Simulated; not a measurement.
# Structure: ZrS₂ monolayer

ZrS₂ monolayer; a = 3.633 Å in the plane. This is the relaxed structure, by PBEsol.

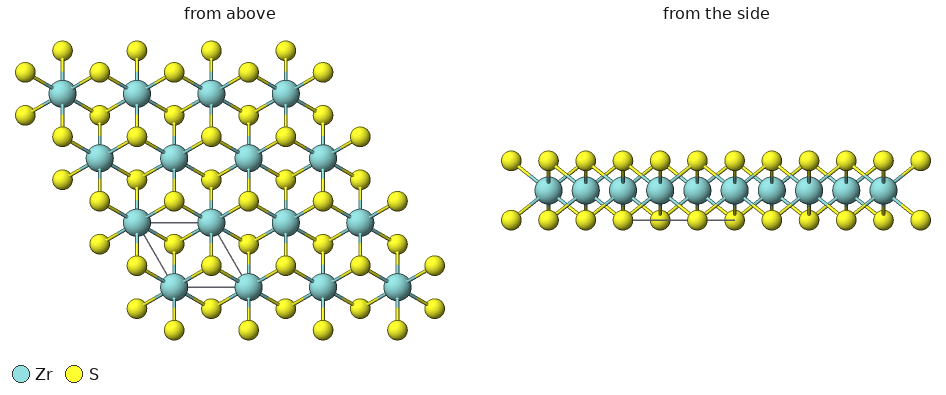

From bottom to top the planes hold S, Zr, S, and the layer measures 2.90 Å from the lowest to the highest nuclei. Around each Zr lie six S, at the corners of an octahedron, 2.55 Å away. Seen from above, the upper and lower neighbours of Zr show at different places, turned by about 60°, which tells the octahedron from a prism.

Run time: 9.3 s on 4 threads of Arm Neoverse V1, shared host (cell relaxation, PBEsol, ZrS2, 3 atoms, k-mesh 10×10×1, cutoff 420 eV).
